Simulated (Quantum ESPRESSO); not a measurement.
# Dielectric function and optical constants of Li2O

Wanted: where Li2O starts to absorb, how strongly, and its refractive index.

Calculated with Quantum ESPRESSO 7.5; DFT, PBE, plane waves with norm-conserving potentials (PseudoDojo), scalar-relativistic, independent-particle optical response without local fields and without the non-local commutator.

**1. The structure**

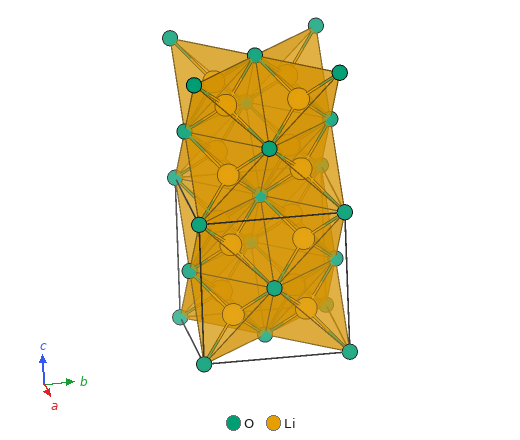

The starting structure, seen slightly off an axis (oxygen teal, lithium orange). 1×1×2 cells are drawn. This picture shows the conventional cell, with its axes. Some periodic images of atoms are drawn too.

**2. Ground state**

First the ground state: is it a metal or has it a gap?

This step: DFT, PBE, plane waves with norm-conserving potentials (PseudoDojo), scalar-relativistic, ground state (Quantum ESPRESSO 7.5).

Input file scf.in:

```
&control
  calculation = 'scf'
  prefix = 'x'
  outdir = './tmp'
  pseudo_dir = './'
  verbosity = 'high'
/
&system
  ibrav = 0
  nat = 3
  ntyp = 2
  ecutwfc = 90
  occupations = 'smearing'
  smearing = 'fd'
  degauss = 0.003675
  nbnd = 10
/
&electrons
  conv_thr = 1e-09
  electron_maxstep = 100
/
ATOMIC_SPECIES
  O 1.0 O.upf
  Li 1.0 Li.upf
CELL_PARAMETERS angstrom
  0.000000000000 2.305000000000 2.305000000000
  2.305000000000 0.000000000000 2.305000000000
  2.305000000000 2.305000000000 0.000000000000
ATOMIC_POSITIONS crystal
  O 0.000000000000 0.000000000000 0.000000000000
  Li 0.750000000000 0.750000000000 0.750000000000
  Li 0.250000000000 0.250000000000 0.250000000000
K_POINTS automatic
  8 8 8 0 0 0
```

The run is started by

```bash
> mpirun -n 4 pw.x -nk 4 -in scf.in
```

The log of the run:

```text
for quantum simulation of materials; please cite

     using ibrav=0 with symmetry is DISCOURAGED, use correct ibrav instead

     G-vector sticks info
     --------------------
     sticks:   dense  smooth     PW     G-vecs:    dense   smooth      PW
     Sum         955     955    283                19195    19195    3143

     Using Slab Decomposition

     bravais-lattice index     =            0
     lattice parameter (alat)  =       6.1601  a.u.
     unit-cell volume          =     165.2873 (a.u.)^3
     number of atoms/cell      =            3
     number of atomic types    =            2
     number of electrons       =        12.00
     number of Kohn-Sham states=           10
     kinetic-energy cutoff     =      90.0000  Ry
     charge density cutoff     =     360.0000  Ry
     scf convergence threshold =      1.0E-09
     mixing beta               =       0.7000
     number of iterations used =            8  plain     mixing
     Exchange-correlation= PBE
                           (   1   4   3   4   0   0   0)

     celldm(1)=   6.160058  celldm(2)=   0.000000  celldm(3)=   0.000000
     celldm(4)=   0.000000  celldm(5)=   0.000000  celldm(6)=   0.000000

     crystal axes: (cart. coord. in units of alat)
               a(1) = (   0.000000   0.707107   0.707107 )
               a(2) = (   0.707107   0.000000   0.707107 )
               a(3) = (   0.707107   0.707107   0.000000 )

     reciprocal axes: (cart. coord. in units 2 pi/alat)
               b(1) = ( -0.707107  0.707107  0.707107 )
               b(2) = (  0.707107 -0.707107  0.707107 )
               b(3) = (  0.707107  0.707107 -0.707107 )

     ./O.upf
     Pseudo is Norm-conserving + core correction, Zval =  6.0
     Generated using ONCVPSP code by D. R. Hamann
     Using radial grid of  936 points,  5 beta functions with:
                l(1) =   0
                l(2) =   0
                l(3) =   1
                l(4) =   1
                l(5) =   2

     ./Li.upf
     Pseudo is Norm-conserving, Zval =  3.0
     Generated using ONCVPSP code by D. R. Hamann
     Using radial grid of 1944 points,  4 beta functions with:
                l(1) =   0
                l(2) =   0
                l(3) =   1
                l(4) =   1

     atomic species   valence    mass     pseudopotential
     O                 6.00     1.00000     O ( 1.00)
     Li                3.00     1.00000     Li( 1.00)

     48 Sym. Ops., with inversion, found

                                    s                        frac. trans.

     [... symmetry matrices left out ...]
   Cartesian axes

     site n.     atom                  positions (alat units)
         1        O      tau(   1) = (   0.0000000   0.0000000   0.0000000  )
         2        Li     tau(   2) = (   1.0606602   1.0606602   1.0606602  )
         3        Li     tau(   3) = (   0.3535534   0.3535534   0.3535534  )

   Crystallographic axes

     site n.     atom                  positions (cryst. coord.)
         1        O      tau(   1) = (  0.0000000  0.0000000  0.0000000  )
         2        Li     tau(   2) = (  0.7500000  0.7500000  0.7500000  )
         3        Li     tau(   3) = (  0.2500000  0.2500000  0.2500000  )

     number of k points=    29  Fermi-Dirac smearing, width (Ry)=  0.0037
                       cart. coord. in units 2pi/alat
        k(    1) = (   0.0000000   0.0000000   0.0000000), wk =   0.0039062
        k(    2) = (   0.0883883   0.0883883  -0.0883883), wk =   0.0312500
        k(    3) = (   0.1767767   0.1767767  -0.1767767), wk =   0.0312500
        k(    4) = (   0.2651650   0.2651650  -0.2651650), wk =   0.0312500
        k(    5) = (  -0.3535534  -0.3535534   0.3535534), wk =   0.0156250
        k(    6) = (   0.1767767   0.0000000   0.0000000), wk =   0.0234375
        k(    7) = (   0.2651650   0.0883883  -0.0883883), wk =   0.0937500
        k(    8) = (   0.3535534   0.1767767  -0.1767767), wk =   0.0937500
        k(    9) = (  -0.2651650  -0.4419417   0.4419417), wk =   0.0937500
        k(   10) = (  -0.1767767  -0.3535534   0.3535534), wk =   0.0937500
        k(   11) = (  -0.0883883  -0.2651650   0.2651650), wk =   0.0937500
        k(   12) = (   0.0000000  -0.1767767   0.1767767), wk =   0.0468750
        k(   13) = (   0.3535534   0.0000000   0.0000000), wk =   0.0234375
        k(   14) = (   0.4419417   0.0883883  -0.0883883), wk =   0.0937500
        k(   15) = (  -0.1767767  -0.5303301   0.5303301), wk =   0.0937500
        k(   16) = (  -0.0883883  -0.4419417   0.4419417), wk =   0.0937500
[...]
cryst. coord.
[...]
k(   22) = (   0.1250000   0.2500000   0.3750000), wk =   0.0937500
        k(   23) = (   0.1250000   0.2500000  -0.5000000), wk =   0.1875000
        k(   24) = (   0.1250000   0.2500000  -0.3750000), wk =   0.0937500
        k(   25) = (   0.1250000   0.3750000  -0.5000000), wk =   0.0937500
        k(   26) = (   0.1250000   0.3750000  -0.3750000), wk =   0.1875000
        k(   27) = (   0.1250000   0.3750000  -0.2500000), wk =   0.0937500
        k(   28) = (   0.1250000  -0.5000000  -0.3750000), wk =   0.0468750
        k(   29) = (   0.2500000  -0.5000000  -0.2500000), wk =   0.0234375

     Dense  grid:    19195 G-vectors     FFT dimensions: (  40,  40,  40)

     Initial potential from superposition of free atoms

     starting charge      11.9909, renormalised to      12.0000
     Starting wfcs are    8 randomized atomic wfcs +    2 random wfcs

     Self-consistent Calculation

     iteration #  1     ecut=    90.00 Ry     beta= 0.70
     Davidson diagonalization with overlap

            48 MiB given to the printing process from OS
            18 MiB allocation reported by mallinfo(arena+hblkhd)
------------------
     ethr =  1.00E-02,  avg # of iterations =  4.9

     total energy              =     -61.93753807 Ry
     estimated scf accuracy    <       0.44992680 Ry

     iteration #  2     ecut=    90.00 Ry     beta= 0.70
     Davidson diagonalization with overlap

            58 MiB given to the printing process from OS
            24 MiB allocation reported by mallinfo(arena+hblkhd)
------------------
     ethr =  3.75E-03,  avg # of iterations =  2.0

     total energy              =     -62.02240120 Ry
     estimated scf accuracy    <       0.60729384 Ry

     iteration #  3     ecut=    90.00 Ry     beta= 0.70
     Davidson diagonalization with overlap

            58 MiB given to the printing process from OS
            24 MiB allocation reported by mallinfo(arena+hblkhd)
------------------
     ethr =  3.75E-03,  avg # of iterations =  2.0

     total energy              =     -62.13842343 Ry
     estimated scf accuracy    <       0.00344860 Ry

     iteration #  4     ecut=    90.00 Ry     beta= 0.70
     Davidson diagonalization with overlap

            59 MiB given to the printing process from OS
            25 MiB allocation reported by mallinfo(arena+hblkhd)
------------------
     ethr =  2.87E-05,  avg # of iterations =  2.7

     total energy              =     -62.13904429 Ry
     estimated scf accuracy    <       0.00028708 Ry

     iteration #  5     ecut=    90.00 Ry     beta= 0.70
     Davidson diagonalization with overlap

            59 MiB given to the printing process from OS
            25 MiB allocation reported by mallinfo(arena+hblkhd)
------------------
     ethr =  2.39E-06,  avg # of iterations =  1.9

     total energy              =     -62.13904186 Ry
     estimated scf accuracy    <       0.00002448 Ry

     iteration #  6     ecut=    90.00 Ry     beta= 0.70
     Davidson diagonalization with overlap

            60 MiB given to the printing process from OS
            26 MiB allocation reported by mallinfo(arena+hblkhd)
------------------
     ethr =  2.04E-07,  avg # of iterations =  2.0

     total energy              =     -62.13904588 Ry
     estimated scf accuracy    <       0.00000252 Ry

     iteration #  7     ecut=    90.00 Ry     beta= 0.70
     Davidson diagonalization with overlap

            61 MiB given to the printing process from OS
            26 MiB allocation reported by mallinfo(arena+hblkhd)
------------------
     ethr =  2.10E-08,  avg # of iterations =  1.0

     total energy              =     -62.13904611 Ry
     estimated scf accuracy    <       0.00000011 Ry

     iteration #  8     ecut=    90.00 Ry     beta= 0.70
     Davidson diagonalization with overlap

            61 MiB given to the printing process from OS
            27 MiB allocation reported by mallinfo(arena+hblkhd)
------------------
     ethr =  9.02E-10,  avg # of iterations =  2.0

     total energy              =     -62.13904614 Ry
     estimated scf accuracy    <          3.5E-09 Ry

     iteration #  9     ecut=    90.00 Ry     beta= 0.70
     Davidson diagonalization with overlap

            62 MiB given to the printing process from OS
            28 MiB allocation reported by mallinfo(arena+hblkhd)
------------------
     ethr =  2.90E-11,  avg # of iterations =  1.4

     End of self-consistent calculation

          k = 0.0000 0.0000 0.0000 (  2421 PWs)   bands (ev):

   -40.0915 -39.7556 -12.5583   2.8420   2.8420   2.8420   8.1682  14.8413
    14.8413  14.8413

     occupation numbers
     1.0000   1.0000   1.0000   1.0000   1.0000   1.0000   0.0000   0.0000
     0.0000   0.0000

          k = 0.0884 0.0884-0.0884 (  2370 PWs)   bands (ev):

   -40.0767 -39.7666 -12.5287   2.3321   2.7699   2.7699   8.5838  14.8580
    15.0573  15.0573

     occupation numbers
     1.0000   1.0000   1.0000   1.0000   1.0000   1.0000   0.0000   0.0000
     0.0000   0.0000

          k = 0.1768 0.1768-0.1768 (  2385 PWs)   bands (ev):

   -40.0355 -39.7985 -12.4534   1.2909   2.6061   2.6061   9.5807  14.6305
    15.3176  15.3176

     occupation numbers
     1.0000   1.0000   1.0000   1.0000   1.0000   1.0000   0.0000   0.0000
     0.0000   0.0000

          k = 0.2652 0.2652-0.2652 (  2400 PWs)   bands (ev):

   -39.9763 -39.8483 -12.3723   0.4072   2.4549   2.4549  10.8932  13.8009
    15.1358  15.1358

     occupation numbers
     1.0000   1.0000   1.0000   1.0000   1.0000   1.0000   0.0000   0.0000
     0.0000   0.0000

          k =-0.3536-0.3536 0.3536 (  2392 PWs)   bands (ev):

   -39.9109 -39.9098 -12.3367   0.0713   2.3956   2.3956  12.0946  12.7309
    14.9712  14.9712

     occupation numbers
     1.0000   1.0000   1.0000   1.0000   1.0000   1.0000   0.0000   0.0000
     0.0000   0.0000

     [... further k points left out ...]

     the Fermi energy is     5.2894 ev

!    total energy              =     -62.13904614 Ry
     estimated scf accuracy    <          6.1E-10 Ry
     smearing contrib. (-TS)   =       0.00000000 Ry
     internal energy E=F+TS    =     -62.13904614 Ry

     The total energy is F=E-TS. E is the sum of the following terms:
     one-electron contribution =     -24.48199167 Ry
     hartree contribution      =      14.99767213 Ry
     xc contribution           =     -15.35552353 Ry
     ewald contribution        =     -37.29920307 Ry

     convergence has been achieved in   9 iterations

     XML data file, charge density, pseudopotentials, collected wavefunctions

                                        0.00s GPU  (     247 calls)

=------------------------------------------------------------------------------=
   JOB DONE.
=------------------------------------------------------------------------------=
```

It took 3.8 s on 4 MPI ranks of Arm Neoverse V1, shared host; peak memory 0.06 GiB.

This step gave:

| Item | Value |
| --- | --- |
| total energy | -62.14 Ry |
| gap on the k-mesh | 5.019 eV |
| direct gap on the mesh | 5.326 eV |

There is a gap, 5.02 eV on this mesh (points off the mesh can give less), so no carriers' term is needed.

(Part 1 of 3 ends here.)

[Machine, clock, banner and «Message from routine» lines are left out of the logs.]

[Logs are printed without paths, hosts, clocks, repeated set-up lines and the standing remarks that a program may print on its own settings, such as how far it seeks lower states.]

[Hosts, paths, dates, database ids (printed as entryN), source tags and the programs' standing remarks are cut or masked in the printed files.]
